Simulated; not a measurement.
## Deformation potentials of Bi2Se3 (R-3m) by GW

Aim: how the gap of Bi2Se3 (R-3m) follows strain, by a semilocal functional, a hybrid and G0W0.

Method: a semilocal functional, HSE06 and G0W0, plane waves, PAW.

**1. Starting point**

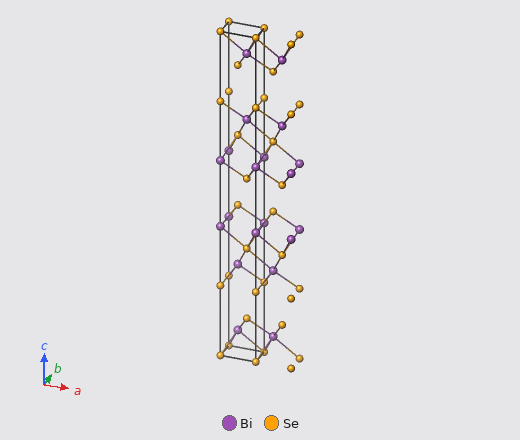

The cell as given, slightly off an axis (bismuth purple, selenium orange). 2×1×1 cells are drawn. This picture shows the conventional cell, with its axes. Bonds to atoms that aren't drawn are left out. Some periodic images of atoms are drawn too.

The start is the Materials Project's (PBE, PBE+U or r2SCAN) relaxed structure. Spin-orbit coupling is left out unless a step names it.

**2. Unstrained: relaxing the ions**

A relaxation at this level of theory: leftover forces would pass straight into the levels.

This step: DFT, PBE, plane waves, PAW; PAW set soft_1.

Input file input.yaml:

```yaml
crystal:
  lattice:
    - [2.0956832629, 1.209943296, 9.9762290674]
    - [-2.0956832629, 1.209943296, 9.9762290674]
    - [0.0, -2.419886592, 9.9762290674]
  atoms:
    - { symbol: Bi, position: [0.398435, 0.398435, 0.398435] }
    - { symbol: Bi, position: [0.601565, 0.601565, 0.601565] }
    - { symbol: Se, position: [0.0, 0.0, 0.0] }
    - { symbol: Se, position: [0.215715, 0.215715, 0.215715] }
    - { symbol: Se, position: [0.784285, 0.784285, 0.784285] }
kpoints:
  mp_grid: { grid: [6, 6, 6] }
hamiltonian:
  xc: pbe
  pseudopotentials: { kind: paw, paw: { folder: soft_1 } }
scf:
  occupations: { method: fermi_dirac, width: 0.02 }
relax:
  f_tol: 0.01
```

On the command line:

```sh
dft run input.yaml --threads 3 --pin off --max-ram 92160MiB --backend cuda --events-out ev --progress --plain --runs-dir out --devices 1 --max-vram 13GiB
```

Numbers of over 12 decimals in the logs are rounded to 6 here.

What it wrote:

```text
basis.fft_grid_basis auto: the FFT boxes are laid along the combinations [[1, 0, -1], [0, 1, -1], [0, 0, 1]] of the cell's own vectors, 4.191, 4.191 and 10.266 Å long. The dense box has 30×30×72 points. Along the cell's own vectors, as sized, it would have 72×72×72, 5.76 times as many. Of the 12 symmetry operations that the crystal satisfies within crystal.symmetry.tolerance (time reversal apart; of a slab, those tha [...]
GPUs: using 1 of 1 available (devices: 1).
Engine: dft, x86_64-unknown-linux-gnu
Pseudopotentials: kind: paw
Pseudopotential: Bi, paw, valence charge 15, recommended cutoff 420 eV (normal), soft_1/Bi.paw
Pseudopotential: Se, paw, valence charge 16, recommended cutoff 420 eV (normal), soft_1/Se.paw
Functional definition: PBE
  parameter kappa = 0.804
  parameter beta = 0.066725
  exchange = pbe_x(kappa = kappa, mu = beta*pi^2/3)
  correlation = pbe_c(beta = beta)
device memory: the entry about to start is reckoned to put 2.5 GiB on a device that reports 42.2 GiB free (of which the cap on the GPU budget leaves the run 13.0 GiB)
GPU FFT provider: cuFFT
GPU libraries: cuBLAS 13.8.2, cuFFT 12.4.0, cuSOLVER 12.3.4
Crystal: 5 atoms, lattice volume = 151.778 Å³
Basis set: ecut = 420 eV, 2901 PW (Γ), FFT grids on a1−a3, a2−a3, a3, exchange–correlation on 60×60×144 points (8 copies of the dense FFT grid, shifted against one another)
Bands: 47, of which v1, the nominal top of the filled ones, is band 39 counted from 1 (38 counted from 0)
Symmetry: 12 space group operations
Space group: R-3m (ITA 166), of the structure as read, at distance tolerance 5.3e-5 Å
k-points: 32 of 216
Non-local potential: Bi, projectors of the file, l = 0: 2, l = 1: 2, l = 2: 2, l = 3: 1
Non-local potential: Se, projectors of the file, l = 0: 2, l = 1: 2, l = 2: 3, l = 3: 1
PAW form: soft (Blöchl's): semilocal exchange-correlation on the pseudo side does not see the compensation charge
PAW one-centre angular grid: Bi, 590 points (default); XC on 64 Gauss nodes
PAW one-centre angular grid: Se, 590 points (default); XC on 64 Gauss nodes
Initial density: superposition of atomic densities (chi_scale 0.1, normalization cell, long waves kept (reshape's long-wave potential 0.42 eV rms))
Initial wavefunctions: pseudopotential atomic-orbital guess
GPU buffer pool allocated for 64800 grid points (all kernels)
GPU transforms: local potential and band sums: pruned to the plane-wave sphere, on 30×30×72
Functional: x = pbe(κ = 0.804, μ = 0.219515), c = pbe(β = 0.066725)
SCF iter   1: F=—  HF=-41208.271695 eV  |F-HF|=—  |Δ(HF+E_count)|=         —  Δρ=2.78e-2  dr2=5.03e0  ethr=3.10e-3  ⟨swp⟩=10.1  Hψ=6420  notcnv=0
[...]
SCF iter   4: F=—  HF=-41207.685409 eV  |F-HF|=—  |Δ(HF+E_count)|=   8.93e-3  Δρ=1.79e-3  dr2=9.55e-3  ethr=6.90e-5  ⟨swp⟩=3.0  Hψ=3286  notcnv=0  defer=64
SCF iter   5: F=—  HF=-41207.684963 eV  |F-HF|=—  |Δ(HF+E_count)|=   4.46e-4  Δρ=6.15e-4  dr2=7.84e-4  ethr=1.22e-5  ⟨swp⟩=2.0  Hψ=2880  notcnv=0  defer=64
SCF iter   6: F=—  HF=-41207.685936 eV  |F-HF|=—  |Δ(HF+E_count)|=   9.73e-4  Δρ=2.22e-4  dr2=1.51e-4  ethr=1.01e-6  ⟨swp⟩=2.0  Hψ=2550  notcnv=0  defer=64
SCF iter   7: F=—  HF=-41207.686062 eV  |F-HF|=—  |Δ(HF+E_count)|=   1.26e-4  Δρ=8.43e-5  dr2=2.16e-5  ethr=1.94e-7  ⟨swp⟩=2.0  Hψ=2432  notcnv=0  defer=64
SCF iter   8: F=-41207.686092 eV  HF=-41207.686087 eV  |F-HF|=4.79e-6  |Δ(HF+E_count)|=   2.50e-5  Δρ=2.87e-5  dr2=1.90e-6  ethr=3.21e-9  ⟨swp⟩=3.0  Hψ=6495  notcnv=0
SCF 1 converged in 8 iterations: F = -41207.686092 eV  dr2 = 1.90e-6
[...]
relax step   1: F+E_penalty+E_count = -41207.68609157 eV  Δ(F+E_penalty+E_count) = +0.000e0 eV  max|allowed force component| = 5.805e-2 eV/Å  Δτ_max = 0.0000 Å  (8 SCF iters, dr2 threshold 2.50e-6 eV, accepted)
[...]
relax step   2: F+E_penalty+E_count = -41207.68471911 eV  Δ(F+E_penalty+E_count) = +1.372e-3 eV  max|allowed force component| = 8.350e-2 eV/Å  Δτ_max = 0.0460 Å  (7 SCF iters, dr2 threshold 2.11e-7 eV, rejected (line search))
[...]
relax step   3: F+E_penalty+E_count = -41207.68706415 eV  Δ(F+E_penalty+E_count) = -9.726e-4 eV  max|allowed force component| = 1.039e-3 eV/Å  Δτ_max = 0.0178 Å  (7 SCF iters, accepted)
SCF converged after 7 iterations
Free energy (F): -41207.687064 eV
Harris-Foulkes:  -41207.687064 eV  (|F-HF|=1.20e-8)
Internal energy: -41207.687064 eV  (E = F + TS)
E sigma→0 (E₀):  -41207.687064 eV
Entropy (-TS):   -0.000000 eV (-0.000 meV/atom)
Fermi energy:    7.887163 eV
--- Per-component energies (eV) ---
  E_band       = -1423.970274
  E_kinetic    = 832.930445
  E_local      = -11180.560100  (includes V_loc(G=0)·N_el)
  E_nonlocal   = -245.009103
  E_hartree    = 5425.043806
  E_xc         = -559.347279
  E_vxc        = -533.709579  (∫ρ·V_xc dr)
  E_paw        = -27712.663183  (= ΣΔE_a)
  E_vpaw       = -1147.706989  (= ΣTr[D̂ρ^β])
  E_aug_tail   = -0.000662  (compensation charges beyond the density's cutoff)
  E_ewald      = -7768.080988
  E_smearing   = -0.000000  (= −TS)
  E_closure    = -0.000000  (closes the sum)
  Σ components = -41207.687064   (vs F -41207.687064, Δ=0.00e0)
--- Forces (eV/Å), atoms counted from 1 ---
  atom   1  Bi     0.00000000    -0.00000000     0.00085402
  atom   2  Bi    -0.00000000     0.00000000    -0.00085402
  atom   3  Se     0.00000000    -0.00000000     0.00000000
  atom   4  Se     0.00000000    -0.00000000     0.00103940
  atom   5  Se    -0.00000000     0.00000000    -0.00103940
  max |Σ_I F_I| component: 8.62e-27 eV/Å
--- Relaxed structure (3 steps of the walk, 2 accepted, 0 SCFs on fresh bases) ---
  F+E_penalty+E_count = -41207.68706415 eV   max|allowed force component| = 1.039e-3 eV/Å
  atoms:
    - { symbol: Bi, position: [0.398113, 0.398113, 0.398113] }
    - { symbol: Bi, position: [0.601887, 0.601887, 0.601887] }
    - { symbol: Se, position: [0, 0, 0] }
    - { symbol: Se, position: [0.216311, 0.216311, 0.216311] }
    - { symbol: Se, position: [0.783689, 0.783689, 0.783689] }
```

The job ended after 8.8 s (1 × NVIDIA H100 80GB HBM3 (shared by 6 runs) with 3 threads of AMD EPYC 7R13 (Zen 3), shared host; peak memory 0.98 GiB; 6.5 s of CPU time).

The steps of the relaxation:

| step | energy less that of the first step (eV) | largest force component (eV/Å) |
| --- | --- | --- |
| 1 | 0.0000 | 0.0580 |
| 2 | 0.0014 | 0.0835 |
| 3 | -0.0010 | 0.0010 |

Relaxation step 2 was tried and not accepted.

Forces are held to the 12 operations that the run works with; a distortion that breaks them can't arise in this run.

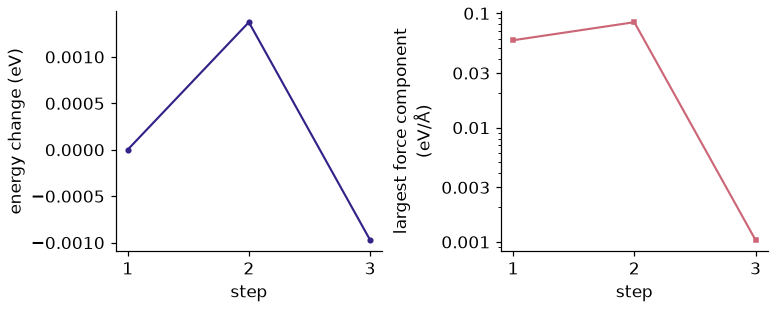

Energy and largest force along the relaxation.

The atoms that moved most (Å):

```
atom     dx     dy      dz  length
 Se5  0.000  0.000  -0.018   0.018
 Se4  0.000  0.000   0.018   0.018
 Bi1  0.000  0.000  -0.010   0.010
 Bi2  0.000  0.000   0.010   0.010
```

**3. Unstrained: PBE**

Input file input.yaml:

```yaml
crystal:
  lattice:
    - [2.0956832629, 1.209943296, 9.9762290674]
    - [-2.0956832629, 1.209943296, 9.9762290674]
    - [0.0, -2.419886592, 9.9762290674]
  atoms:
    - { symbol: Bi, position: [0.3981130534, 0.3981130534, 0.3981130534] }
    - { symbol: Bi, position: [0.6018869466, 0.6018869466, 0.6018869466] }
    - { symbol: Se, position: [0.0, 0.0, 0.0] }
    - { symbol: Se, position: [0.2163109395, 0.2163109395, 0.2163109395] }
    - { symbol: Se, position: [0.7836890605, 0.7836890605, 0.7836890605] }
kpoints:
  mp_grid: { grid: [6, 6, 6] }
  band_path:
    path:
      - [0.0, 0.0, 0.0]
      - [0.5, 0.5, 0.5]
      - [0.82352702, 0.17647298, 0.5]
      - [0.5, -0.17647298, 0.17647298]
      - [0.5, 0.0, 0.0]
      - [0.33823649, -0.33823649, 0.0]
      - [0.66176351, 0.0, 0.33823649]
      - [0.5, 0.0, 0.5]
    npoints: 1
hamiltonian:
  xc: pbe
  pseudopotentials: { kind: paw, paw: { folder: soft_1 } }
scf:
  occupations: { method: fermi_dirac, width: 0.02 }
  n_extra_bands: 5
output:
  eigenvalues: true
  forces: true
  stress: true
  write_density: true
  write_potential: true
  elf: true
  volumetric_format: npy
```

What it wrote:

```text
[...]
GPUs: using 1 of 1 available (devices: 1).
[...]
GPU FFT provider: cuFFT
GPU libraries: cuBLAS 13.8.2, cuFFT 12.4.0, cuSOLVER 12.3.4
Crystal: 5 atoms, lattice volume = 151.778 Å³
Basis set: ecut = 420 eV, 2901 PW (Γ), FFT grids on a1−a2, a2, −a2+a3, exchange–correlation on 60×144×60 points (8 copies of the dense FFT grid, shifted against one another)
Bands: 44, of which v1, the nominal top of the filled ones, is band 39 counted from 1 (38 counted from 0)
Symmetry: 12 space group operations
[...]
k-points: 32 of 216
[...]
GPU buffer pool allocated for 64800 grid points (all kernels)
[...]
SCF iter   1: F=—  HF=-41208.261936 eV  |F-HF|=—  |Δ(HF+E_count)|=         —  Δρ=2.77e-2  dr2=4.90e0  ethr=3.10e-3  ⟨swp⟩=8.5  Hψ=5543  notcnv=0
[...]
SCF iter  10: F=-41207.687064 eV  HF=-41207.687064 eV  |F-HF|=6.96e-8  |Δ(HF+E_count)|=   1.45e-6  Δρ=3.69e-6  dr2=3.63e-8  ethr=1.28e-10  ⟨swp⟩=10.4  Hψ=11596  notcnv=0
SCF 1 converged in 10 iterations: F = -41207.687064 eV  dr2 = 3.63e-8
[...]
NSCF: frozen V_eff on 8 k-points
SCF converged after 10 iterations
Free energy (F): -41207.687064 eV
[...]
Internal energy: -41207.687064 eV  (E = F + TS)
E sigma→0 (E₀):  -41207.687064 eV
Entropy (-TS):   -0.000000 eV (-0.000 meV/atom)
Fermi energy:    7.887157 eV
[...]
--- Forces (eV/Å), atoms counted from 1 ---
  atom   1  Bi     0.00000000     0.00000000     0.00087173
  atom   2  Bi    -0.00000000    -0.00000000    -0.00087173
  atom   3  Se    -0.00000000     0.00000000     0.00000000
  atom   4  Se     0.00000000     0.00000000     0.00104231
  atom   5  Se    -0.00000000     0.00000000    -0.00104231
  max |Σ_I F_I| component: 2.17e-19 eV/Å
--- Stress (GPa, compression-positive) ---
        0.187040       0.000000       0.000000
        0.000000       0.187040      -0.000000
        0.000000      -0.000000       0.383728
  P = ⅓ Tr σ = 0.2526 GPa (2.526 kbar)
--- Band table (eV; the first three rows and the last of 32) ---
  k-point 0: bands = [... 35 lower, 6.2159, 6.7202, 6.7202, 7.6611, 8.1134, 9.3634, 9.3634, 9.9576, ... 1 higher]
  k-point 1: bands = [... 35 lower, 6.6436, 6.6943, 6.8375, 7.1845, 9.1246, 9.6667, 9.8853, 10.0461, ... 1 higher]
  k-point 2: bands = [... 35 lower, 5.6869, 6.5136, 6.6965, 7.2267, 8.9266, 10.0279, 10.2260, 10.8704, ... 1 higher]
  k-point 31: bands = [... 35 lower, 6.4407, 6.6276, 6.6276, 7.3460, 8.3647, 9.5253, 9.5253, 9.8951, ... 1 higher]
```

The job ended after 9.1 s (1 × NVIDIA H100 80GB HBM3 (shared by 6 runs) with 3 threads; peak memory 1 GiB; 9.5 s of CPU time).

Numbers from this step:

```yaml
pressure: 0.2526 GPa
gap: 0.4523 eV
valence_top_at: Γ
conduction_bottom_at: Γ
least_direct_gap: 0.4523 eV
```

The gap is direct, at Γ.

**4. Unstrained: G0W0**

Now the one-shot GW correction: screening in the RPA, then the self-energy of the levels asked for. This step takes PAW set soft_1 files.

This step: G0W0 on PBE, plane waves, PAW; PAW set soft_1.

input.yaml, the sections that differ from step 3:

```yaml
kpoints:
  mp_grid: { grid: [4, 4, 4] }
scf:
  occupations: { method: fixed }
gw:
  n_empty_bands: 570
  ecut_chi: 140
  qp_bands: [v2, c2]
  qp_kpoints: band_edges
  screening: { model: contour_deformation }
# crystal, hamiltonian: as in step 3
# output: removed
```

What it wrote:

```text
GPUs: using 1 of 1 available (devices: 1).
[...]
GPU FFT provider: cuFFT
GPU libraries: cuBLAS 13.8.2, cuFFT 12.4.0, cuSOLVER 12.3.4
Crystal: 5 atoms, lattice volume = 151.778 Å³
Basis set: ecut = 420 eV, 2901 PW (Γ)
Bands: 47, of which v1, the nominal top of the filled ones, is band 39 counted from 1 (38 counted from 0)
Symmetry: 12 space group operations
[...]
k-points: 13 of 64
[...]
GPU buffer pool allocated for 373248 grid points (all kernels)
[...]
SCF iter   1: F=—  HF=-41208.279134 eV  |F-HF|=—  |Δ(HF+E_count)|=         —  Δρ=2.78e-2  dr2=5.00e0  ethr=3.10e-3  ⟨swp⟩=4.9  Hψ=2011  notcnv=0  defer=66
[...]
SCF iter  10: F=-41207.699536 eV  HF=-41207.699536 eV  |F-HF|=4.36e-8  |Δ(HF+E_count)|=   9.20e-7  Δρ=2.36e-6  dr2=1.47e-8  ethr=1.28e-10  ⟨swp⟩=9.3  Hψ=2561  notcnv=0
SCF 1 converged in 10 iterations: F = -41207.699536 eV  dr2 = 1.47e-8
[...]
G₀W₀ screening: q 1/13
[... further progress lines ...]
[...]
SCF converged after 10 iterations
Free energy (F): -41207.699536 eV
[...]
Internal energy: -41207.699536 eV  (E = F + TS)
E sigma→0 (E₀):  -41207.699536 eV
Fermi energy:    7.659768 eV
[...]
--- Band table (eV; the first three rows and the last of 13) ---
  k-point 0: bands = [... 35 lower, 6.2144, 6.7208, 6.7208, 7.6598, 8.1153, 9.3630, 9.3630, 9.9563, ... 4 higher]
  k-point 1: bands = [... 35 lower, 6.2265, 6.6756, 6.7127, 7.3119, 9.0459, 9.8662, 10.0427, 10.6045, ... 4 higher]
  k-point 2: bands = [... 35 lower, 5.2307, 6.0632, 6.6635, 7.1673, 8.8114, 9.9521, 10.7891, 10.8688, ... 4 higher]
  k-point 12: bands = [... 35 lower, 6.4388, 6.6284, 6.6284, 7.3446, 8.3667, 9.5249, 9.5249, 9.8934, ... 4 higher]
--- G₀W₀: contour deformation, 8 samples at zero and on the imaginary axis and 1 off it, 64 q-points, 570 empty bands' worth ---
  eigenvalues of the whole cell's RPA ε∞ on this k-mesh (on a slab, of 1 + 4πα/V) = 14.1090, 19.1853, 19.1853; static W/v taken at q = 0 is 0.039021
  gw.qp_kpoints: band_edges: 9 of 13 stored k-points solved, in 1 pass; an edge of the gap read off the rows below is read off those points alone
    valence top: of the k-points left out ik 11 came nearest to being solved in a further pass, in band 39 (counted from 1, as in the quasiparticle table): it holds the edge there only if its correction is more favourable than any solved in that band by at least 0.564 eV; those differ by 0.006 eV
    conduction bottom: of the k-points left out ik 9 came nearest to being solved in a further pass, in band 40 (counted from 1, as in the quasiparticle table): it holds the edge there only if its correction is more favourable than any solved in that band by at least 0.946 eV; those differ by 0.094 eV
  `?` marks the rows in doubt; gw_qp.tsv's column doubts and the gw_qp event give each row's grounds
    ik  band        ε_KS         Σx   Σc(E_QP)       V_xc       Z   E_QP_lin       E_QP  E_QP is
     0    38      6.7208   -17.0201     1.7808   -14.7735  0.7257     6.2091     6.2551  root
     0    39      7.6598   -16.3431     0.6158   -15.2705  0.7403     7.2475     7.2030  root ?
     0    40      8.1153    -9.6358    -3.0635   -12.6186  0.7778     8.0345     8.0346  root
     0    41      9.3630    -9.9148    -3.3880   -13.2822  0.7615     9.3424     9.3424  root
     1    38      6.7127   -17.0303     1.8125   -14.7513  0.7230     6.2058     6.2460  root
     1    39      7.3119   -16.6570     1.0784   -15.1190  0.7335     6.8629     6.8523  root ?
     1    40      9.0459    -9.7283    -3.3290   -13.0092  0.7564     8.9980     8.9978  root
     1    41      9.8662   -10.3929    -3.5349   -13.9195  0.7607     9.8579     9.8579  root
     2    38      6.6635   -16.9806     1.8065   -14.7038  0.7259     6.1448     6.1932  root
     2    39      7.1673   -16.3523     1.0058   -14.8858  0.7409     6.7036     6.7066  root ?
     2    40      8.8114    -9.5930    -3.2010   -12.7373  0.7721     8.7547     8.7547  root
[...]
7    39      7.4914   -16.0065     0.6461   -14.9042  0.7392     7.0882     7.0351  root ?
[...]
8    39      7.5038   -16.6780     0.9132   -15.3060  0.7413     7.0626     7.0450  root ?
[...]
10    39      7.2994   -16.0990     0.9073   -14.7334  0.7339     6.8683     6.8410  root ?
[...]
10    41      9.9461   -10.4447    -3.4990   -13.9497  0.7514     9.9521     9.9521  root
    12    38      6.6284   -16.9556     1.8488   -14.6392  0.7208     6.1191     6.1608  root
    12    39      7.3446   -16.2155     0.9316   -14.8265  0.7324     6.9270     6.8872  root ?
    12    40      8.3667    -9.9821    -3.1290   -13.0305  0.7544     8.2862     8.2860  root
    12    41      9.5249   -10.0869    -3.4551   -13.5263  0.7515     9.5092     9.5092  root
```

The job ended after 85 s (1 × NVIDIA H100 80GB HBM3 (shared by 6 runs) with 3 threads; peak memory 2.3 GiB).

This step gave:

- bands summed: 609
- RPA ε∞ on this mesh (eigenvalues): 14.11, 19.19, 19.19
- plane waves in the screening matrix: 541
- q-points in the mesh: 64
- G0W0 gap on the mesh: 0.8316 eV
- k of the valence top: 0, 0, 0
- k of the conduction bottom: 0, 0, 0
- starting gap on the mesh: 0.4555 eV
- Z at the valence top: 0.7403
- Z at the conduction bottom: 0.7778
- least direct G0W0 gap on the computed points: 0.8316 eV

The gap on the mesh goes from 0.46 eV to 0.83 eV, a correction of +0.38 eV. The program marks an edge row as in doubt. Between the two edge states, bare exchange in place of the xc potential would open the gap by 4.06 eV, and correlation takes back 3.68 eV.

(Part 1 of 4 ends here.)

[Paths, hosts, dates, memory and timing lines, banners, echoed tables and standing remarks are left out of the program output.]

[Logs are printed without paths, hosts, clocks, repeated set-up lines and the standing remarks that a program may print on its own settings, such as how far it seeks lower states.]

[Runs of the session that timed out or met a known fault of the program may be left out.]

[Cells called generated may have been cut or substituted from an entry of the Crystallography Open Database or the Materials Project.]

[Hosts, paths, dates, database ids (printed as entryN), source tags and the programs' standing remarks are cut or masked in the printed files.]
